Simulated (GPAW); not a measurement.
# AgBr: what the settings do to the optical spectrum

Aim: to see which settings the spectrum of AgBr depends on, and what each costs. The cell comes from an older database entry, whose edges can differ from later determinations, mostly by under a per cent.

Main program and level: GPAW 26.7.0; DFT, PBE, plane-wave PAW (GPAW data sets), scalar-relativistic, RPA, optical limit.

The database entry behind the starting cell differs from later determinations by our own check (about 0.6 % short of the room-temperature cell), so it need not match the best structure at ambient conditions.

## Step 1: The starting structure

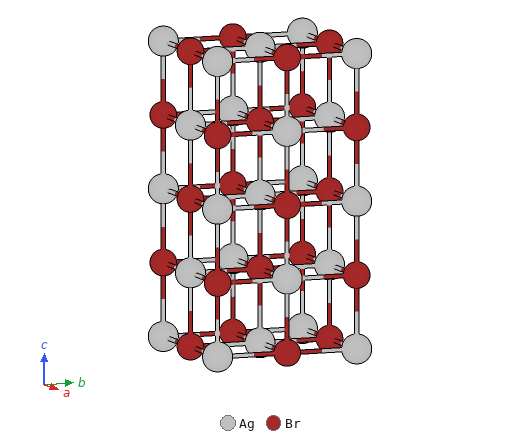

The cell as given, slightly off an axis (silver light grey, bromine red). 1×1×2 cells are drawn. This picture shows the conventional cell, with its axes. Some periodic images of atoms are drawn too.

## Step 2: Ground state

The self-consistent density comes first; it also tells whether there is a gap, which decides the occupations and the need for a Drude term.

This step: DFT, PBE, plane-wave PAW (GPAW data sets), scalar-relativistic, ground state (GPAW 26.7.0).

Contents of gs.py:

```python
from ase import Atoms
from ase.dft.bandgap import bandgap
from gpaw import GPAW, PW, FermiDirac

atoms = Atoms(['Ag', 'Br'],
              cell=[[0.000000000000, 2.870150000000, 2.870150000000],
                    [2.870150000000, 0.000000000000, 2.870150000000],
                    [2.870150000000, 2.870150000000, 0.000000000000]],
              scaled_positions=[[0.000000000000, 0.000000000000, 0.000000000000],
                                [0.500000000000, 0.500000000000, 0.500000000000]],
              pbc=[True, True, True])
atoms.calc = GPAW(mode=PW(500), xc='PBE', kpts={'size': (7, 7, 7), 'gamma': True},
                  occupations=FermiDirac(0.05), maxiter=150, txt='gs.txt')
print('energy (eV)', atoms.get_potential_energy())
print('Fermi level (eV)', atoms.calc.get_fermi_level())
print('valence electrons', atoms.calc.get_number_of_electrons())
print('gap (eV)', bandgap(atoms.calc, output=None)[0])
print('direct gap (eV)', bandgap(atoms.calc, direct=True, output=None)[0])
atoms.calc.write('gs.gpw')
```

Started as:

```console
$ OMP_NUM_THREADS=1 python gs.py
```

Numbers of over 12 decimals in the logs are rounded to 6 here.

The program printed:

```text
__  _  _
 | _ |_)|_||  |
 |__||  | ||/\| - 26.7.0

Versions:
  Python: 3.12.14
  ASE:    3.29.0
  Numpy:  2.5.5
  Scipy:  1.18.1
  Libxc:  7.0.0

Input parameters:
  mode=PW(ecut=500.0),
  kpts=MonkhorstPack(size=(7, 7, 7), gamma=True),
  maxiter=150,
  occupations=Occupations(name='fermi-dirac', width=0.05, fixmagmom=False),
  xc=XC(name='PBE')

Diagonalizing LCAO Hamiltonian
Converting LCAO to pw mode

[...]
|         14 |        14.096 |     0.000 |
|         15 |        14.096 |     0.000 |

Gap: 0.729 eV
Transition (v -> c):
  (s=0, k=19, n=11, [0.43, 0.43, 0.43]) -> (s=0, k=0, n=12, [0.00, 0.00, 0.00])
Direct/indirect transitions are different
Direct gap: 2.615 eV
Transition at: (s=0, k=0, n=11, [0.00, 0.00, 0.00])

--- standard output ---
energy (eV) -5.080713
Fermi level (eV) 4.552958
valence electrons 24.0
gap (eV) 0.729254
direct gap (eV) 2.615016
[key lines of the parts left out:]
Converged in 8 steps
Free energy:      -5.080723
dipole moment: (-17.528112, -17.528112, -17.528112)  # |e|*Ang
```

Elapsed: 8.4 s, on 1 thread of Arm Neoverse V1, shared host; peak memory 0.14 GiB.

This step gave:

- energy: -5.081 eV
- Fermi energy: 4.553 eV
- gap on the k-mesh: 0.7293 eV
- direct gap on the mesh: 2.615 eV
- electrons: 24

There is a gap, 0.73 eV on this mesh (points off the mesh can give less), so no carriers' term is needed.

## Step 3: Bands for the response

At the fixed density, many empty bands are solved on the mesh of the response, since the spectrum sums over them.

This step: DFT, PBE, plane-wave PAW (GPAW data sets), scalar-relativistic, bands at fixed density (GPAW 26.7.0).

Contents of nscf.py:

```python
from ase.dft.bandgap import bandgap
from gpaw import GPAW, FermiDirac

calc = GPAW('gs.gpw').fixed_density(kpts={'size': (10, 10, 10), 'gamma': True}, nbands=54, convergence={'bands': 48},
                                    occupations=FermiDirac(0.001), txt='nscf.txt')
print('gap (eV)', bandgap(calc, output=None)[0])
print('direct gap (eV)', bandgap(calc, direct=True, output=None)[0])
print('top band over the Fermi level (eV)', min(calc.get_eigenvalues(kpt=k)[47] for k in range(len(calc.get_ibz_k_points()))) - calc.get_fermi_level())
calc.write('full.gpw', mode='all')
```

Started as:

```console
$ OMP_NUM_THREADS=1 python nscf.py
```

The program printed:

```text
Diagonalizing LCAO Hamiltonian
Converting LCAO to pw mode
convergence criteria:
- Maximum integral of absolute [eigenst]ate change: 4e-08 eV^2 / valence electron
maximum number of iterations: 150

SCF iterations
|iter     |      energy | eigst |  dens |
|iter:   1||             | +3.69 |       |
|iter:   2||             | +2.37 |       |
|iter:   3||             | +1.22 |       |
[...]
|iter:  10||             | -6.48 |       |
|iter:  11||             | -7.14 |       |
|iter:  12||             | -7.58c|       |
SCF steps: 12
  __  _  _
 | _ |_)|_||  |
 |__||  | ||/\| - 26.7.0

Versions:
  Python: 3.12.14
  ASE:    3.29.0
  Numpy:  2.5.5
  Scipy:  1.18.1
  Libxc:  7.0.0

Input parameters:
  mode=PW(ecut=500.0),
  convergence={'bands': 48},
  gpts=array([21, 21, 21]),
  kpts=MonkhorstPack(size=(10, 10, 10), gamma=True),
  maxiter=150,
  nbands=54,
  occupations=Occupations(name='fermi-dirac', width=0.001, fixmagmom=False),
  parallel={},
  xc=XC(name='PBE')

--- standard output ---
gap (eV) 0.655294
direct gap (eV) 2.615016
top band over the Fermi level (eV) 41.518521
```

Wall time 74 s (1 thread); peak memory 0.2 GiB.

Read-outs, printed or worked out from the files:

```
gap on the k-mesh : 0.6553 eV
```

## Step 4: Dielectric function, RPA

Local fields let the induced charge screen the field inside the cell, which as a rule lowers ε, most along directions where the density is uneven.

This step: DFT, PBE, plane-wave PAW (GPAW data sets), scalar-relativistic, RPA, optical limit (GPAW 26.7.0).

Contents of df.py:

```python
from gpaw.response.df import DielectricFunction

df = DielectricFunction('full.gpw', frequencies={'type': 'nonlinear', 'domega0': 0.03, 'omega2': 8},
                        ecut=50,
                        eta=0.15,
                        nbands=48,
                        txt='df.txt')
for direction in ['x']:
    df.get_dielectric_function(xc='RPA', direction=direction, filename=f'df_{direction}.csv')
```

Started as:

```console
$ OMP_NUM_THREADS=1 python df.py
```

The program printed:

```text
Using integrator: PointIntegrator
NonLinearFrequencyDescriptor(from 0.000 to 100.485 eV, 541 points)
Nonperiodic BCs:  [False False False]
Using integrator: PointIntegrator
NonLinearFrequencyDescriptor(from 0.000 to 100.485 eV, 541 points)
Nonperiodic BCs:  [False False False]

Calculating chi0 body with:
    Ground state adapter containing:
    Number of spins: 1
    Number of kpoints: 1000
    Number of irreducible kpoints: 47
    Number of completely occupied states: 12
    Number of partially occupied states: 12

    Linear response parametrization:
    q_c: [0.0, 0.0, 0.0]
[...]
Calculating chi0 optical extensions with:
    Ground state adapter containing:
    Number of spins: 1
    Number of kpoints: 1000
    Number of irreducible kpoints: 47
    Number of completely occupied states: 12
    Number of partially occupied states: 12

    Linear response parametrization:
    Number of frequency points: 541
    Planewave cutoff: 50.0
    Number of bands: 48
    Number of planewaves: 27
    Broadening (eta): 0.15
Integrating chi0 head and wings.

Symmetries of q_c:
    Direct symmetries (Uq -> q): 48
    Indirect symmetries (TUq -> q): 0
In total 48 allowed symmetries.

47 groups of equivalent kpoints. 95.3% reduction.

Integral kind: spectral function wings
```

The job ended after 14 s (1 thread; peak memory 0.24 GiB).

Numbers from this step:

* electronic dielectric constant ε∞, mean over x, y and z (by symmetry where fewer were run): 5.780
* main peak of Im epsilon, first axis: 4.400 eV

Values under the direct gap are tails of Lorentzian lines. The Im ε, E ∥ x by photon energy; read off at these points:

```tsv
photon energy (eV)	Im ε, E ∥ x
0.0	0
1.0	0.0669
2.0	0.232
3.0	2.36
4.0	7.91
4.4	10.6
5.0	6.80
6.0	3.84
7.0	3.01
8.0	3.86
9.0	2.80
10.0	2.75
11.0	2.17
12.0	1.95
13.0	1.30
```

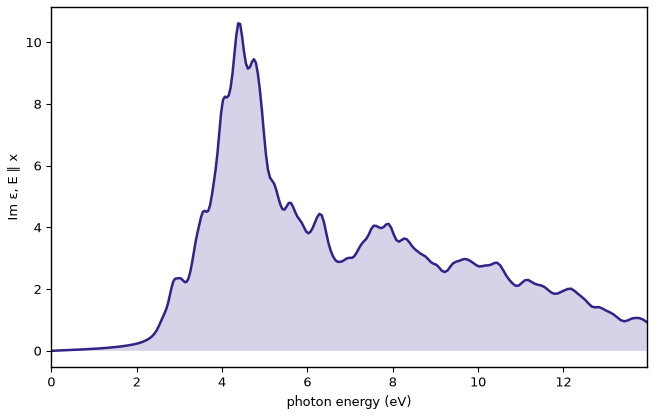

Im ε, E ∥ x, plotted against photon energy.

The Im ε, E ∥ x has its highest peak at 4.38 eV. 

## Step 5: Scissors of 0.4 eV

The gap is opened by hand; the transitions move up and the static response falls.

df.py: that of step 4 with these lines changed.

```diff
@@ -6,2 +6,3 @@
                         nbands=48,
+                        eshift=0.4,
                         txt='df.txt')
```

Started as:

```console
$ OMP_NUM_THREADS=1 python df.py
```

The program printed:

```text
Using integrator: PointIntegrator
NonLinearFrequencyDescriptor(from 0.000 to 100.485 eV, 541 points)
Nonperiodic BCs:  [False False False]
Using integrator: PointIntegrator
NonLinearFrequencyDescriptor(from 0.000 to 100.485 eV, 541 points)
Nonperiodic BCs:  [False False False]

Calculating chi0 body with:
    Ground state adapter containing:
    Number of spins: 1
    Number of kpoints: 1000
    Number of irreducible kpoints: 47
    Number of completely occupied states: 12
    Number of partially occupied states: 12

    Linear response parametrization:
    q_c: [0.0, 0.0, 0.0]
[...]
Calculating chi0 optical extensions with:
    Ground state adapter containing:
    Number of spins: 1
    Number of kpoints: 1000
    Number of irreducible kpoints: 47
    Number of completely occupied states: 12
    Number of partially occupied states: 12

    Linear response parametrization:
    Number of frequency points: 541
    Planewave cutoff: 50.0
    Number of bands: 48
    Number of planewaves: 27
    Broadening (eta): 0.15
Integrating chi0 head and wings.

Symmetries of q_c:
    Direct symmetries (Uq -> q): 48
    Indirect symmetries (TUq -> q): 0
In total 48 allowed symmetries.

47 groups of equivalent kpoints. 95.3% reduction.

Integral kind: spectral function wings
```

Wall time 14 s (1 thread); peak memory 0.24 GiB.

This step gave:

| Item | Value |
| --- | --- |
| electronic dielectric constant ε∞, mean over x, y and z (by symmetry where fewer were run) | 5.456 |
| main peak of Im epsilon, first axis | 4.801 eV |

The runs together. Table of Im ε by photon energy; read off at these points:

```tsv
photon energy (eV)	base run	scissors of 0.4 eV
0.0	0	0
1.0	0.0669	0.0495
2.0	0.232	0.145
3.0	2.36	1.06
4.0	7.91	4.53
4.4	10.6	7.91
4.8	9.29	10.6
5.0	6.80	9.20
6.0	3.84	4.80
7.0	3.01	3.08
8.0	3.86	4.05
9.0	2.80	3.21
10.0	2.75	2.95
11.0	2.17	2.59
12.0	1.95	2.03
13.0	1.30	1.52
```

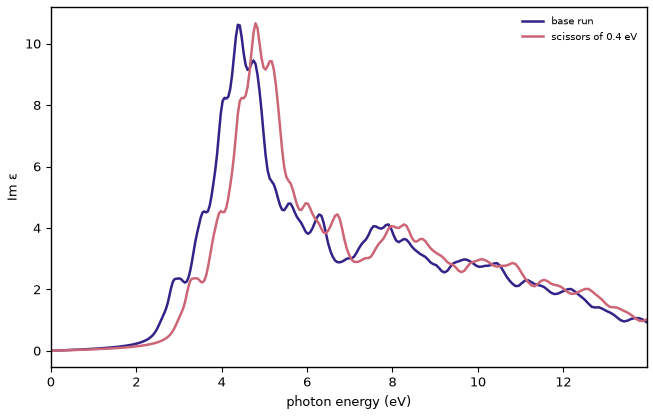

Im ε, plotted against photon energy.

ε∞ goes from 5.78 to 5.46 and the main peak goes from 4.40 to 4.80 eV, at about the same cost with the bands' step included (this step alone took 14 s, against 14 s).

The Im ε (base run) has its highest peak at 4.38 eV. 

## Step 6: Scissors of 0.8 eV

A scissors shift moves all empty bands up rigidly, as a cheap stand-in for the quasiparticle correction.

df.py: that of step 5 with these lines changed.

```diff
@@ -6,3 +6,3 @@
                         nbands=48,
-                        eshift=0.4,
+                        eshift=0.8,
                         txt='df.txt')
```

Started as:

```console
$ OMP_NUM_THREADS=1 python df.py
```

The program printed:

```text
Using integrator: PointIntegrator
NonLinearFrequencyDescriptor(from 0.000 to 100.485 eV, 541 points)
Nonperiodic BCs:  [False False False]
Using integrator: PointIntegrator
NonLinearFrequencyDescriptor(from 0.000 to 100.485 eV, 541 points)
Nonperiodic BCs:  [False False False]

Calculating chi0 body with:
    Ground state adapter containing:
    Number of spins: 1
    Number of kpoints: 1000
    Number of irreducible kpoints: 47
    Number of completely occupied states: 12
    Number of partially occupied states: 12

    Linear response parametrization:
    q_c: [0.0, 0.0, 0.0]
[...]
Calculating chi0 optical extensions with:
    Ground state adapter containing:
    Number of spins: 1
    Number of kpoints: 1000
    Number of irreducible kpoints: 47
    Number of completely occupied states: 12
    Number of partially occupied states: 12

    Linear response parametrization:
    Number of frequency points: 541
    Planewave cutoff: 50.0
    Number of bands: 48
    Number of planewaves: 27
    Broadening (eta): 0.15
Integrating chi0 head and wings.

Symmetries of q_c:
    Direct symmetries (Uq -> q): 48
    Indirect symmetries (TUq -> q): 0
In total 48 allowed symmetries.

47 groups of equivalent kpoints. 95.3% reduction.

Integral kind: spectral function wings
```

Run time: 13 s. Hardware: 1 thread; peak memory 0.24 GiB.

Read-outs, printed or worked out from the files:

| Property | Result |
| --- | --- |
| electronic dielectric constant ε∞, mean over x, y and z (by symmetry where fewer were run) | 5.179 |
| main peak of Im epsilon, first axis | 5.201 eV |

The Im ε has structure finer than the step of the table below, so its rows give means over 1 eV, whole bins alone (the curve runs from 0 to 14.0 eV). Peaks (eV: height): base run 4.4: 10.6; scissors of 0.8 eV 5.2: 10.6.

The runs together. The Im ε by photon energy; means over each step:

```tsv
photon energy (eV)	base run	scissors of 0.8 eV
1	0.0699	0.0389
2	0.285	0.106
3	2.27	0.480
4	7.33	2.96
5	7.10	8.31
6	4.23	6.18
7	3.21	3.92
8	3.80	3.40
9	2.88	3.65
10	2.84	2.84
11	2.28	2.78
12	1.92	2.17
13	1.28	1.83
```

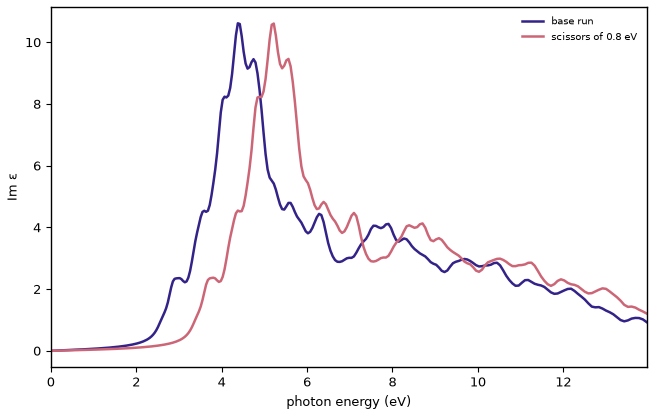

Im ε against photon energy.

ε∞ goes from 5.78 to 5.18 and the main peak goes from 4.40 to 5.20 eV, at about the same cost with the bands' step included (this step alone took 13 s, against 14 s).

## Step 7: Scissors of 1.2 eV

df.py: that of step 6 with these lines changed.

```diff
@@ -6,3 +6,3 @@
                         nbands=48,
-                        eshift=0.8,
+                        eshift=1.2,
                         txt='df.txt')
```

Started as:

```console
$ OMP_NUM_THREADS=1 python df.py
```

The program printed:

```text
Using integrator: PointIntegrator
NonLinearFrequencyDescriptor(from 0.000 to 100.485 eV, 541 points)
Nonperiodic BCs:  [False False False]
Using integrator: PointIntegrator
NonLinearFrequencyDescriptor(from 0.000 to 100.485 eV, 541 points)
Nonperiodic BCs:  [False False False]

Calculating chi0 body with:
    Ground state adapter containing:
    Number of spins: 1
    Number of kpoints: 1000
    Number of irreducible kpoints: 47
    Number of completely occupied states: 12
    Number of partially occupied states: 12

    Linear response parametrization:
    q_c: [0.0, 0.0, 0.0]
[...]
Calculating chi0 optical extensions with:
    Ground state adapter containing:
    Number of spins: 1
    Number of kpoints: 1000
    Number of irreducible kpoints: 47
    Number of completely occupied states: 12
    Number of partially occupied states: 12

    Linear response parametrization:
    Number of frequency points: 541
    Planewave cutoff: 50.0
    Number of bands: 48
    Number of planewaves: 27
    Broadening (eta): 0.15
Integrating chi0 head and wings.

Symmetries of q_c:
    Direct symmetries (Uq -> q): 48
    Indirect symmetries (TUq -> q): 0
In total 48 allowed symmetries.

47 groups of equivalent kpoints. 95.3% reduction.

Integral kind: spectral function wings
```

Run time: 14 s. Hardware: 1 thread; peak memory 0.24 GiB.

Numbers from this step:

- electronic dielectric constant ε∞, mean over x, y and z (by symmetry where fewer were run): 4.939
- main peak of Im epsilon, first axis: 5.603 eV

The Im ε has structure finer than the step of the table below, so its rows give means over 1 eV, whole bins alone (the curve runs from 0 to 14.0 eV). Peaks (eV: height): base run 4.4: 10.6; scissors of 1.2 eV 5.6: 10.6.

The runs together. Table of Im ε by photon energy; means over each step:

```tsv
photon energy (eV)	base run	scissors of 1.2 eV
1	0.0699	0.0306
2	0.285	0.0777
3	2.27	0.214
4	7.33	1.66
5	7.10	6.01
6	4.23	8.22
7	3.21	4.38
8	3.80	3.29
9	2.88	3.86
10	2.84	3.04
11	2.28	2.85
12	1.92	2.43
13	1.28	2.01
```

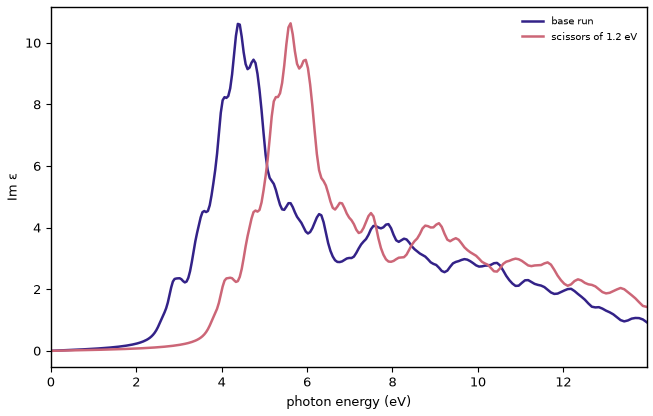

Im ε against photon energy.

ε∞ goes from 5.78 to 4.94 and the main peak goes from 4.40 to 5.60 eV, at about the same cost with the bands' step included (this step alone took 14 s, against 14 s).

## Step 8: Scissors of 1.6 eV

df.py: that of step 7 with these lines changed.

```diff
@@ -6,3 +6,3 @@
                         nbands=48,
-                        eshift=1.2,
+                        eshift=1.6,
                         txt='df.txt')
```

Started as:

```console
$ OMP_NUM_THREADS=1 python df.py
```

The program printed:

```text
Using integrator: PointIntegrator
NonLinearFrequencyDescriptor(from 0.000 to 100.485 eV, 541 points)
Nonperiodic BCs:  [False False False]
Using integrator: PointIntegrator
NonLinearFrequencyDescriptor(from 0.000 to 100.485 eV, 541 points)
Nonperiodic BCs:  [False False False]

Calculating chi0 body with:
    Ground state adapter containing:
    Number of spins: 1
    Number of kpoints: 1000
    Number of irreducible kpoints: 47
    Number of completely occupied states: 12
    Number of partially occupied states: 12

    Linear response parametrization:
    q_c: [0.0, 0.0, 0.0]
[...]
Calculating chi0 optical extensions with:
    Ground state adapter containing:
    Number of spins: 1
    Number of kpoints: 1000
    Number of irreducible kpoints: 47
    Number of completely occupied states: 12
    Number of partially occupied states: 12

    Linear response parametrization:
    Number of frequency points: 541
    Planewave cutoff: 50.0
    Number of bands: 48
    Number of planewaves: 27
    Broadening (eta): 0.15
Integrating chi0 head and wings.

Symmetries of q_c:
    Direct symmetries (Uq -> q): 48
    Indirect symmetries (TUq -> q): 0
In total 48 allowed symmetries.

47 groups of equivalent kpoints. 95.3% reduction.

Integral kind: spectral function wings
```

Run time: 15 s. Hardware: 1 thread; peak memory 0.24 GiB.

This step gave:

| Property | Result |
| --- | --- |
| electronic dielectric constant ε∞, mean over x, y and z (by symmetry where fewer were run) | 4.728 |
| main peak of Im epsilon, first axis | 6.003 eV |

(Continued in part 2 of 2.)

[Machine, clock and banner lines and Python warnings are left out of the logs.]

[Logs are printed without paths, hosts, clocks, repeated set-up lines and the standing remarks that a program may print on its own settings, such as how far it seeks lower states.]

[Hosts, paths, dates, database ids (printed as entryN), source tags and the programs' standing remarks are cut or masked in the printed files.]
